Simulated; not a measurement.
**Run report: AgSbPb2S4, single-point calculation**

AgSbPb2S4 (I4/mmm, 8 atoms in the cell), computed with DFT PBEsol, scalar-relativistic, plane waves, PAW, no spin polarisation.

The structure derives from a Materials Project entry.

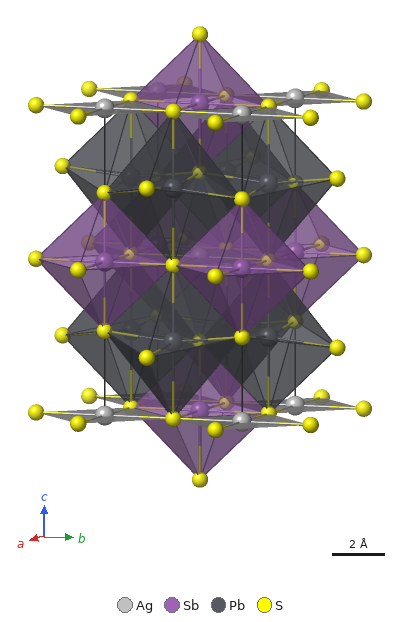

Figure 1. The structure as given in the input (polyhedral view of the cell 2 times as large as that of the calculation, set on its symmetry axes, seen slightly off an axis; polyhedra are completed across the faces of the cell). An atom can appear more than once, as a periodic image.

The input
```yaml
crystal:
  lattice:
    - [5.746754, 0.0, 0.0]
    - [0.0, 5.746754, 0.0]
    - [-2.873377, -2.873377, 6.038848]
  atoms:
    - { symbol: Ag, position: [0.0, 0.0, 0.0] }
    - { symbol: Sb, position: [0.5, 0.5, 0.0] }
    - { symbol: Pb, position: [0.75, 0.25, 0.5] }
    - { symbol: Pb, position: [0.25, 0.75, 0.5] }
    - { symbol: S, position: [0.5, 0.0, 0.0] }
    - { symbol: S, position: [0.275473, 0.275473, 0.550946] }
    - { symbol: S, position: [0.0, 0.5, 0.0] }
    - { symbol: S, position: [0.724527, 0.724527, 0.449054] }
basis:
  ecutwfc: 420
  fft_grid_basis: typed
kpoints:
  mp_grid: { grid: [6, 6, 6] }
hamiltonian:
  xc: pbesol
  pseudopotentials: { kind: paw }
scf:
  occupations: { method: gaussian, width: 0.05 }
output:
  forces: true
  stress: true
  eigenvalues: true
  bader: true
  write_density: true
  volumetric_format: npy
```

Launched with:
```bash
dft run input.yaml --threads 2 --pin off --max-ram 4096MiB --backend cpu --events-out ev --progress --plain --runs-dir out
```

Output
```
Engine: dft, aarch64-unknown-linux-gnu
Pseudopotentials: kind: paw
Pseudopotential: Ag, paw, valence charge 19, recommended cutoff 420 eV (normal), Ag.paw
Pseudopotential: Sb, paw, valence charge 15, recommended cutoff 420 eV (normal), Sb.paw
Pseudopotential: Pb, paw, valence charge 14, recommended cutoff 420 eV (normal), Pb.paw
Pseudopotential: S, paw, valence charge 6, recommended cutoff 420 eV (normal), S.paw
Functional definition: PBEsol
  exchange = pbesol_x
  correlation = pbesol_c
Crystal: 8 atoms, lattice volume = 199.434 Å³
Basis set: ecut = 420 eV, 3933 PW (Γ), exchange–correlation on 80×80×100 points (8 copies of the dense FFT grid, shifted against one another)
Bands: 52, of which v1, the nominal top of the filled ones, is band 43 counted from 1 (42 counted from 0)
Symmetry: 16 space group operations
Space group: I4/mmm (ITA 139), of the structure as read, at distance tolerance 5.8e-5 Å
k-points: 30 of 216
Non-local potential: Ag, projectors of the file, l = 0: 3, l = 1: 2, l = 2: 2, l = 3: 1
Non-local potential: Sb, projectors of the file, l = 0: 2, l = 1: 2, l = 2: 2, l = 3: 2
Non-local potential: Pb, projectors of the file, l = 0: 2, l = 1: 2, l = 2: 2, l = 3: 2
Non-local potential: S, projectors of the file, l = 0: 2, l = 1: 2, l = 2: 2
PAW form: soft (Blöchl's): semilocal exchange-correlation on the pseudo side does not see the compensation charge
PAW frozen core: Ag, regenerated for the run's functional, and the local potential with it (the file was generated under x = pbe(κ = 0.804, μ = 0.2195149727645171), c = pbe(β = 0.06672455060314922))
PAW frozen core: Sb, regenerated for the run's functional, and the local potential with it (the file was generated under x = pbe(κ = 0.804, μ = 0.2195149727645171), c = pbe(β = 0.06672455060314922))
PAW frozen core: Pb, regenerated for the run's functional, and the local potential with it (the file was generated under x = pbe(κ = 0.804, μ = 0.2195149727645171), c = pbe(β = 0.06672455060314922))
PAW frozen core: S, regenerated for the run's functional, and the local potential with it (the file was generated under x = pbe(κ = 0.804, μ = 0.2195149727645171), c = pbe(β = 0.06672455060314922))
PAW one-centre angular grid: Ag, 590 points (default); XC on 64 Gauss nodes
PAW one-centre angular grid: Sb, 590 points (default); XC on 64 Gauss nodes
PAW one-centre angular grid: Pb, 590 points (default); XC on 64 Gauss nodes
PAW one-centre angular grid: S, 110 points (default); XC on 64 Gauss nodes
Initial density: superposition of atomic densities (neutral atoms: chi_scale 0, normalization atom), corrected by the library's trained network
Initial wavefunctions: pseudopotential atomic-orbital guess
Functional: x = pbesol(κ = 0.804, μ = 0.12345679012345678), c = pbesol(β = 0.046)
SCF iter   1: F=—  HF=-40982.123249 eV  |F-HF|=—  |Δ(HF+E_count)|=         —  Δρ=4.98e-3  dr2=8.27e-2  ethr=1.77e-3  ⟨swp⟩=8.4  Hψ=6598  notcnv=0  defer=11
preconditioner: auto → Kerker (q_TF=auto, 2.371 Å⁻¹)  [metal: Δε(μ)=0.043 eV  Ē_g=11.437 eV  σ=0.050 eV  W_gap=0.41  n_scr=36 (ndim 8)  ℏωp=21.7 eV  f_vac=0.004  D(μ)=0.62/eV (n_scr^D=0)]
SCF iter   2: F=—  HF=-40982.106035 eV  |F-HF|=—  |Δ(HF+E_count)|=   1.72e-2  Δρ=2.07e-3  dr2=1.55e-2  ethr=9.62e-5  ⟨swp⟩=2.4  Hψ=2434  notcnv=0  defer=38
preconditioner: auto → Resta (q_TF=auto, 2.371 Å⁻¹)  ε∞=4.6  [insulator: Δε(μ)=0.066 eV  Ē_g=11.446 eV  σ=0.050 eV  W_gap=0.64  n_scr=36 (ndim 8)  ℏωp=21.7 eV  f_vac=0.003  D(μ)=0.41/eV (n_scr^D=0)  ε∞_Penn≈4.6]
SCF iter   3: F=—  HF=-40982.101999 eV  |F-HF|=—  |Δ(HF+E_count)|=   4.04e-3  Δρ=6.17e-4  dr2=1.11e-3  ethr=1.80e-5  ⟨swp⟩=2.0  Hψ=2024  notcnv=0  defer=17
automatic band count: iteration 3 solves 51 bands in place of 52: the levels show a gap, and the empty bands left out lie too high to hold charge; the band table lists the bands solved (type scf.n_extra_bands for more)
SCF iter   4: F=—  HF=-40982.101902 eV  |F-HF|=—  |Δ(HF+E_count)|=   9.71e-5  Δρ=2.89e-4  dr2=1.72e-4  ethr=1.29e-6  ⟨swp⟩=2.0  Hψ=2709  notcnv=0  defer=17
SCF iter   5: F=—  HF=-40982.101923 eV  |F-HF|=—  |Δ(HF+E_count)|=   2.10e-5  Δρ=7.75e-5  dr2=1.26e-5  ethr=2.00e-7  ⟨swp⟩=2.0  Hψ=2736  notcnv=0  defer=17
SCF iter   6: F=—  HF=-40982.101981 eV  |F-HF|=—  |Δ(HF+E_count)|=   5.78e-5  Δρ=2.06e-5  dr2=1.06e-6  ethr=1.47e-8  ⟨swp⟩=2.0  Hψ=2028  notcnv=0  defer=19
SCF iter   7: F=-40982.101982 eV  HF=-40982.101982 eV  |F-HF|=3.23e-8  |Δ(HF+E_count)|=   1.12e-6  Δρ=4.43e-6  dr2=4.31e-8  ethr=1.16e-10  ⟨swp⟩=8.4  Hψ=7309  notcnv=0
SCF 1 converged in 7 iterations: F = -40982.101982 eV  dr2 = 4.31e-8
  greatest PAW one-centre occupation: 1.001 electrons in one spin orbital (limit 2), on the Ag atom at site 0 (counted from 0), in its partial waves of l = 0
```

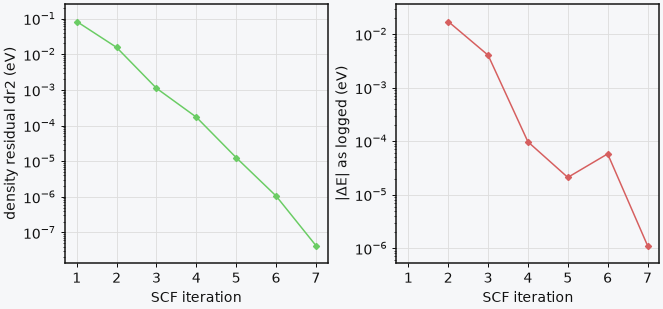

Figure 2. Convergence of the self-consistent field: density residual dr2 and size of the energy change against the SCF iteration. The residual falls at every step.

```
SCF converged after 7 iterations
Free energy (F): -40982.101982 eV
Harris-Foulkes:  -40982.101982 eV  (|F-HF|=3.23e-8)
Internal energy: -40982.101407 eV  (E = F + TS)
E sigma→0 (E₀):  -40982.101694 eV
Entropy (-TS):   -0.000575 eV (-0.072 meV/atom)
Fermi energy:    8.365488 eV
--- Per-component energies (eV) ---
  E_band       = -673.650155
  E_kinetic    = 1728.057071
  E_local      = -7614.296582  (includes V_loc(G=0)·N_el)
  E_nonlocal   = 1267.817268
  E_hartree    = 3236.848996
  E_xc         = -1139.845456
  E_vxc        = -940.288538  (∫ρ·V_xc dr)
  E_paw        = -31178.316969  (= ΣΔE_a)
  E_vpaw       = -1588.647139  (= ΣTr[D̂ρ^β])
  E_aug_tail   = 0.000395  (compensation charges beyond the density's cutoff)
  E_ewald      = -7283.392757
  E_core_change = 1.026626  (= ΣΔE_core)
  E_smearing   = -0.000575  (= −TS)
  E_closure    = -0.000000  (closes the sum)
  Σ components = -40982.101982   (vs F -40982.101982, Δ=0.00e0)
--- Forces (eV/Å), atoms counted from 1 ---
  atom   1  Ag    -0.00000000    -0.00000000     0.00000000
  atom   2  Sb     0.00000000     0.00000000     0.00000000
  atom   3  Pb     0.00000000     0.00000000     0.00000000
  atom   4  Pb     0.00000000     0.00000000    -0.00000000
  atom   5  S     -0.00000000    -0.00000000     0.00000000
  atom   6  S      0.00000000     0.00000000     0.01181833
  atom   7  S      0.00000000    -0.00000000     0.00000000
  atom   8  S      0.00000000     0.00000000    -0.01181833
  max |Σ_I F_I| component: 1.01e-28 eV/Å
--- Stress (GPa, compression-positive) ---
       -3.341902       0.000000       0.000000
        0.000000      -3.341902       0.000000
        0.000000       0.000000      -3.200198
  P = ⅓ Tr σ = -3.2947 GPa (-32.947 kbar)
--- Band table (eV; the first three rows and the last of 30) ---
  k-point 0: bands = ["-82.3354", "-45.9090", "-45.8598", "-45.8598", "-21.3573", "-21.3543", "-21.3543", "-21.3505", "-21.3491", "-8.6332", "-8.5444", "-8.4998", "-8.4498", "-8.4471", "-8.4471", "-8.4377", "-8.4272", "-8.4272", "-8.3938", "-5.5718", "-3.8723", "-3.8029", "-3.7395", "-0.3435", "0.4467", "2.1431", "3.0156", "3.3853", "3.3853", "3.4312", "3.4312", "5.0376", "5.0725", "5.1865", "5.1865", "5.2388", "5.2388", "5.2794", "6.0283", "6.2817", "6.2817", "6.7537", "7.2342", "9.4647", "10.4251", "10.4754", "12.2344", "12.2344", "12.4009", "13.3787", "13.3787"]
  k-point 1: bands = ["-82.3354", "-45.9090", "-45.8598", "-45.8598", "-21.3573", "-21.3543", "-21.3543", "-21.3505", "-21.3490", "-8.6336", "-8.5409", "-8.4997", "-8.4498", "-8.4469", "-8.4469", "-8.4421", "-8.4273", "-8.4273", "-8.3938", "-5.4960", "-4.1239", "-3.7466", "-3.6976", "-0.2393", "0.5778", "1.9159", "3.0654", "3.0654", "3.2318", "3.8269", "3.8269", "5.0728", "5.0943", "5.0943", "5.1327", "5.2792", "5.3263", "5.3263", "6.1007", "6.2299", "6.2299", "6.5409", "6.8130", "8.8808", "11.2454", "11.3142", "12.1514", "12.1514", "12.4884", "13.2068", "13.2086"]
  k-point 2: bands = ["-82.3354", "-45.9090", "-45.8598", "-45.8598", "-21.3572", "-21.3543", "-21.3543", "-21.3505", "-21.3490", "-8.6344", "-8.5338", "-8.4997", "-8.4509", "-8.4498", "-8.4465", "-8.4465", "-8.4276", "-8.4276", "-8.3938", "-5.2761", "-4.5143", "-3.7603", "-3.6627", "0.0186", "0.8785", "1.4788", "2.8442", "2.8442", "3.7194", "4.2361", "4.2361", "5.0161", "5.0161", "5.0734", "5.2532", "5.2756", "5.3512", "5.3512", "5.5318", "5.9581", "6.1349", "6.1349", "6.9230", "9.0773", "11.0148", "12.0710", "12.0710", "12.1761", "12.5788", "12.5788", "12.7471"]
  k-point 29: bands = ["-82.3354", "-45.9090", "-45.8598", "-45.8598", "-21.3570", "-21.3543", "-21.3543", "-21.3506", "-21.3484", "-8.5007", "-8.4954", "-8.4925", "-8.4924", "-8.4554", "-8.4542", "-8.4271", "-8.4248", "-8.4246", "-8.4235", "-4.5777", "-4.3747", "-4.0527", "-4.0180", "-1.2935", "-0.6022", "-0.3187", "3.6266", "4.0792", "4.1677", "4.5271", "4.9302", "4.9517", "5.4924", "5.5202", "5.7965", "6.1169", "6.2736", "6.5411", "6.5441", "7.3795", "7.8028", "8.1547", "8.3037", "8.5977", "8.8221", "9.1552", "9.5831", "10.5431", "10.5776", "10.7469", "11.0082"]
--- Bader charges: 8 sites ---
  site symbol  charge [e]  shift [e]
     0     Ag      0.3767     0.0000
     1     Sb      1.1240     0.0002
     2     Pb      0.9945     0.0000
     3     Pb      0.9945     0.0000
     4      S     -0.8443     0.0000
     5      S     -0.9005     0.0001
     6      S     -0.8443     0.0000
     7      S     -0.9005     0.0001
  estimated error of the sums over rays = 3.2e-4 e
```

Results in brief

| quantity | value |
| --- | --- |
| outcome | converged |
| space group (tolerance 0.01 Å) | I4/mmm (139) |
| electrons treated | 86 |
| free energy | −40982.1020 eV |
| Fermi energy | 8.365 eV |
| gap on the k-point mesh | 0.05 eV |
| pressure | −3.29 GPa |
| largest force (length of the vector) | 0.012 eV/Å |
| hardware | 2 threads of Arm Neoverse N1, 98 GiB of memory available, shared host |
| wall time | 49 s (CPU time 97 s) |
| peak memory | 0.62 GiB |

Notes

Spin–orbit coupling is left out, which matters for Pb.
